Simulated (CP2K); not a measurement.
**C3H5N (propanenitrile) at BLYP-D3(BJ)/DZVP-MOLOPT-SR-GTH (core potential)**

What is the vertical singlet–triplet gap of C3H5N (propanenitrile) at BLYP-D3(BJ)/DZVP-MOLOPT-SR-GTH (core potential)? 

The calculation is run with CP2K 2026.2.

1 further run of the same task is left out (set aside as unsound or not needed).

**What was measured.**

NIST CCCBDB quotes, for the gas: dipole moment 4.02 D.

The runs below are set against these values where they give the same quantity.

## (1) The molecule

The species is C3H5N (9 atoms), meant as a singlet with charge 0. SMILES: `CCC#N`. Geometry: relaxed at PBE0-D4/def2-TZVP.

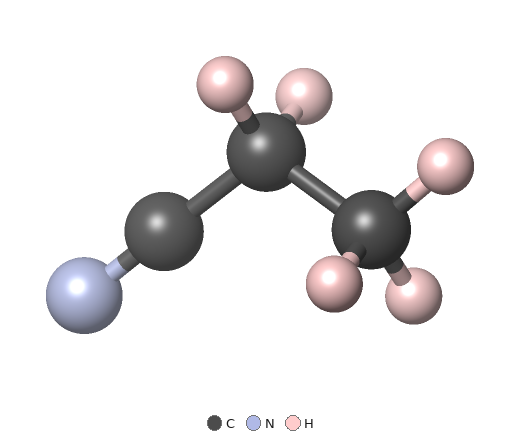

Viewed from a chosen angle; carbon dark grey, nitrogen light blue, hydrogen pink.

## (2) A single-point energy at BLYP-D3(BJ)/DZVP-MOLOPT-SR-GTH (core potential)

Contents of job.inp:

```
&GLOBAL
  PROJECT_NAME job
  RUN_TYPE ENERGY
  PRINT_LEVEL MEDIUM
&END GLOBAL

&FORCE_EVAL
  METHOD QUICKSTEP
  &DFT
    BASIS_SET_FILE_NAME BASIS_MOLOPT
    POTENTIAL_FILE_NAME GTH_POTENTIALS
    CHARGE 0
    MULTIPLICITY 1
    &QS
      METHOD GPW
      EPS_DEFAULT 1.0E-10
    &END QS
    &MGRID
      CUTOFF 400
      REL_CUTOFF 50
      NGRIDS 4
    &END MGRID
    &POISSON
      PERIODIC NONE
      POISSON_SOLVER MULTIPOLE
    &END POISSON
    # self-consistent field
    &SCF
      SCF_GUESS ATOMIC
      EPS_SCF 1.0E-06
      MAX_SCF 150
      ADDED_MOS 3
      &DIAGONALIZATION
        ALGORITHM STANDARD
      &END DIAGONALIZATION
      &MIXING
        METHOD DIRECT_P_MIXING
        ALPHA 0.4
      &END MIXING
    &END SCF
    &XC
      &XC_FUNCTIONAL BLYP
      &END XC_FUNCTIONAL
      &VDW_POTENTIAL
        POTENTIAL_TYPE PAIR_POTENTIAL
        &PAIR_POTENTIAL
          TYPE DFTD3(BJ)
          PARAMETER_FILE_NAME dftd3.dat
          REFERENCE_FUNCTIONAL BLYP
          R_CUTOFF 15
        &END PAIR_POTENTIAL
      &END VDW_POTENTIAL
    &END XC
    # extra output
    &PRINT
      &MOMENTS
        PERIODIC F
        REFERENCE COM
        MAX_MOMENT 1
      &END MOMENTS
      &MO ON
        ENERGIES T
        OCCUPATION_NUMBERS T
        NDIGITS 6
        &EACH
          QS_SCF 0
        &END EACH
        ADD_LAST NUMERIC
      &END MO
      &HIRSHFELD OFF
      &END HIRSHFELD
    &END PRINT
  &END DFT
  # atoms, cell and kinds
  &SUBSYS
    &CELL
      ABC [angstrom] 10.1 10.3 9.9
      PERIODIC NONE
    &END CELL
    &COORD
      C      4.335175     6.148170     4.464535
      C      4.624575     5.001790     5.428935
      C      5.722455     4.160680     4.977845
      N      6.592145     3.507490     4.605715
      H      4.063825     5.768990     3.478705
      H      3.507855     6.750340     4.842475
      H      5.207785     6.792510     4.352085
      H      3.742485     4.367160     5.552745
      H      4.879025     5.384740     6.421295
    &END COORD
    &KIND C
      BASIS_SET DZVP-MOLOPT-SR-GTH-q4
      POTENTIAL GTH-BLYP-q4
    &END KIND
    &KIND N
      BASIS_SET DZVP-MOLOPT-SR-GTH-q5
      POTENTIAL GTH-BLYP-q5
    &END KIND
    &KIND H
      BASIS_SET DZVP-MOLOPT-SR-GTH-q1
      POTENTIAL GTH-BLYP-q1
    &END KIND
  &END SUBSYS
&END FORCE_EVAL
```

The run is started by

```bash
OMP_NUM_THREADS=1 cp2k.psmp -i job.inp -o job.out
```

Output:

```text
CP2K| version string:                                       CP2K version 2026.2
[...]
 GLOBAL| Method name                                                        CP2K
[...]
 GLOBAL| Run type                                                         ENERGY
[...]
 DFT| Spin restricted Kohn-Sham (RKS) calculation                            RKS
 DFT| Multiplicity                                                             1
[...]
 DFT| Charge                                                                   0
[...]
 FUNCTIONAL| BECKE88:
 FUNCTIONAL| LYP:
[...]
 QS| Method:                                                                 GPW
[...]
 QS| Density cutoff [a.u.]:                                                200.0
[...]
 QS| Relative density cutoff [a.u.]:                                        25.0
[...]
                             - Atoms:                                          9
[...]
                             - Spherical basis functions:                     77
[...]
 Number of electrons:                                                         22
[...]
     1 P_Mix/Diag. 0.40E+00    0.7     0.94631661       -28.8503184554 -2.89E+01
[...]
    17 DIIS/Diag.  0.31E-06    0.8     0.00000021       -29.8870337705 -8.26E-12
  *** SCF run converged in    17 steps ***
[...]
  Overlap energy of the core charge distribution:               0.00000915310240
  Self energy of the core charge distribution:                -72.03674135412113
  Core Hamiltonian energy:                                     22.33164924207858
  Hartree energy:                                              29.23370592141223
  Exchange-correlation energy:                                 -9.40430492484249
  Dispersion energy:                                           -0.01135180814669
  Total energy:                                               -29.88703377051710
[...]
                     Mulliken Population Analysis
 #  Atom  Element  Kind  Atomic population                           Net charge
       1     C        1          4.210308                             -0.210308
       2     C        1          4.139398                             -0.139398
       3     C        1          3.615176                              0.384824
       4     N        2          5.439514                             -0.439514
       5     H        3          0.923379                              0.076621
       6     H        3          0.923905                              0.076095
       7     H        3          0.923356                              0.076644
       8     H        3          0.912482                              0.087518
       9     H        3          0.912483                              0.087517
 # Total charge                             22.000000                  0.000000
[...]
  Dipole moment [Debye]
    X= -0.3037009E+01 Y=  0.2468894E+01 Z=  0.1078166E+01  Total=      4.0597173
 ENERGY| Total FORCE_EVAL ( QS ) energy [hartree]            -29.887033770517103
[...]
```

Wall time 15 s (1 thread of Arm Neoverse V2, shared host); peak memory 0.8 GiB.

## (3) The triplet at the same level

Contents of molecule.inp:

```
&GLOBAL
  PROJECT_NAME molecule
  RUN_TYPE ENERGY
  PRINT_LEVEL MEDIUM
&END GLOBAL
&FORCE_EVAL
  METHOD QS
  &DFT
    BASIS_SET_FILE_NAME BASIS_MOLOPT
    POTENTIAL_FILE_NAME GTH_POTENTIALS
    CHARGE 0
    MULTIPLICITY 3
    LSD T
    # Quickstep
    &QS
      METHOD GPW
      EPS_DEFAULT 1.0E-10
    &END QS
    &MGRID
      CUTOFF 400
      REL_CUTOFF 50
      NGRIDS 4
    &END MGRID
    &POISSON
      PERIODIC NONE
      POISSON_SOLVER MULTIPOLE
    &END POISSON
    &SCF
      SCF_GUESS ATOMIC
      EPS_SCF 1.0E-06
      MAX_SCF 50
      &OT ON
        MINIMIZER DIIS
        PRECONDITIONER FULL_ALL
      &END OT
      &OUTER_SCF
        EPS_SCF 1.0E-06
        MAX_SCF 8
      &END OUTER_SCF
    &END SCF
    &XC
      &XC_FUNCTIONAL BLYP
      &END XC_FUNCTIONAL
      &VDW_POTENTIAL
        POTENTIAL_TYPE PAIR_POTENTIAL
        &PAIR_POTENTIAL
          TYPE DFTD3(BJ)
          PARAMETER_FILE_NAME dftd3.dat
          REFERENCE_FUNCTIONAL BLYP
          R_CUTOFF 15
        &END PAIR_POTENTIAL
      &END VDW_POTENTIAL
    &END XC
    &PRINT
      &MOMENTS
        PERIODIC F
        REFERENCE COM
        MAX_MOMENT 1
      &END MOMENTS
      &MO_CUBES
        NLUMO 1
        NHOMO -1
        WRITE_CUBE F
      &END MO_CUBES
      &HIRSHFELD OFF
      &END HIRSHFELD
    &END PRINT
  &END DFT
  # atoms, cell and kinds
  &SUBSYS
    # box in angstrom
    &CELL
      ABC [angstrom] 10.1 10.3 9.9
      PERIODIC NONE
    &END CELL
    &COORD
      SCALED T
      C    0.42922525   0.59690971   0.45096313
      C    0.45787871   0.48561068   0.54837727
      C    0.56657970   0.40394951   0.50281263
      N    0.65268762   0.34053301   0.46522374
      H    0.40235891   0.56009612   0.35138434
      H    0.34731238   0.65537282   0.48913889
      H    0.51562228   0.65946699   0.43960455
      H    0.37054307   0.42399612   0.56088333
      H    0.48307178   0.52279029   0.64861566
    &END COORD
    &KIND C
      BASIS_SET DZVP-MOLOPT-SR-GTH-q4
      POTENTIAL GTH-BLYP-q4
    &END KIND
    &KIND N
      BASIS_SET DZVP-MOLOPT-SR-GTH-q5
      POTENTIAL GTH-BLYP-q5
    &END KIND
    &KIND H
      BASIS_SET DZVP-MOLOPT-SR-GTH-q1
      POTENTIAL GTH-BLYP-q1
    &END KIND
  &END SUBSYS
&END FORCE_EVAL
```

The run is started by

```bash
OMP_NUM_THREADS=1 cp2k.psmp -i molecule.inp > molecule.out 2>&1
```

Output:

```text
CP2K| version string:                                       CP2K version 2026.2
[...]
 GLOBAL| Method name                                                        CP2K
[...]
 GLOBAL| Run type                                                         ENERGY
[...]
 DFT| Spin unrestricted (spin-polarized) Kohn-Sham calculation               UKS
 DFT| Multiplicity                                                             3
[...]
 DFT| Charge                                                                   0
[...]
 FUNCTIONAL| BECKE88:
 FUNCTIONAL| LYP:
[...]
 QS| Method:                                                                 GPW
[...]
 QS| Density cutoff [a.u.]:                                                200.0
[...]
 QS| Relative density cutoff [a.u.]:                                        25.0
[...]
                             - Atoms:                                          9
[...]
                             - Spherical basis functions:                     77
[...]
 Number of electrons:                                                         12
[...]
     1 OT DIIS     0.15E+00    1.5     0.09909533       -26.6666905517 -2.67E+01
[...]
    17 OT DIIS     0.15E+00    1.6     0.00000082       -29.6439826368 -2.92E-08
  *** SCF run converged in    17 steps ***
[...]
  Overlap energy of the core charge distribution:               0.00000915310757
  Self energy of the core charge distribution:                -72.03674135412113
  Core Hamiltonian energy:                                     22.75806336757015
  Hartree energy:                                              29.11596635156978
  Exchange-correlation energy:                                 -9.46992834675683
  Dispersion energy:                                           -0.01135180815127
  Total energy:                                               -29.64398263678173
[...]
                     Mulliken Population Analysis
 #  Atom  Element  Kind  Atomic population (alpha,beta) Net charge  Spin moment
       1     C        1         2.140946     2.076474    -0.217420     0.064472
       2     C        1         2.070455     2.072045    -0.142500    -0.001590
       3     C        1         2.295108     1.354692     0.350200     0.940416
       4     N        2         3.136669     2.236520    -0.373189     0.900149
       5     H        3         0.462485     0.462597     0.074918    -0.000111
       6     H        3         0.467490     0.459036     0.073474     0.008453
       7     H        3         0.462234     0.463578     0.074188    -0.001344
       8     H        3         0.458596     0.456900     0.084504     0.001696
       9     H        3         0.506017     0.418159     0.075825     0.087858
 # Total charge and spin       12.000000    10.000000     0.000000     2.000000
[...]
  Dipole moment [Debye]
    X= -0.2510519E+01 Y=  0.1973352E+01 Z=  0.8311384E+00  Total=      3.2996388
[...]
 HOMO - LUMO gap [eV] :    1.346520
 ENERGY| Total FORCE_EVAL ( QS ) energy [hartree]            -29.643982636781733
[...]
```

Run time: 1.9 min. Hardware: 1 thread of Arm Neoverse V2, shared host; peak memory 1 GiB.

## (4) Outcome

At BLYP-D3(BJ)/DZVP-MOLOPT-SR-GTH (core potential):

| quantity | value |
| --- | --- |
| singlet: total energy | -29.88703 Eh |
| singlet: dipole moment | 4.06 D |
| singlet: HOMO energy | -7.67 eV |
| singlet: LUMO energy | 0.24 eV |
| singlet: HOMO–LUMO gap | 7.92 eV |
| singlet: dispersion energy | -29.80 kJ/mol |
| triplet: total energy | -29.64398 Eh |
| triplet: dipole moment | 3.30 D |
| triplet: HOMO energy (highest over α and β) | -1.24 eV |
| triplet: dispersion energy | -29.80 kJ/mol |
| triplet: ⟨S²⟩ | 2.006 |
| vertical energy of the triplet above the singlet | 6.614 eV |

At this shape the triplet lies 6.61 eV (638 kJ/mol) above the singlet. At BLYP-D3(BJ)/DZVP-MOLOPT-SR-GTH: Experiment gives 4.02 D for the dipole moment (NIST CCCBDB), so the computed value is 0.04 D (1.0 %) too high.
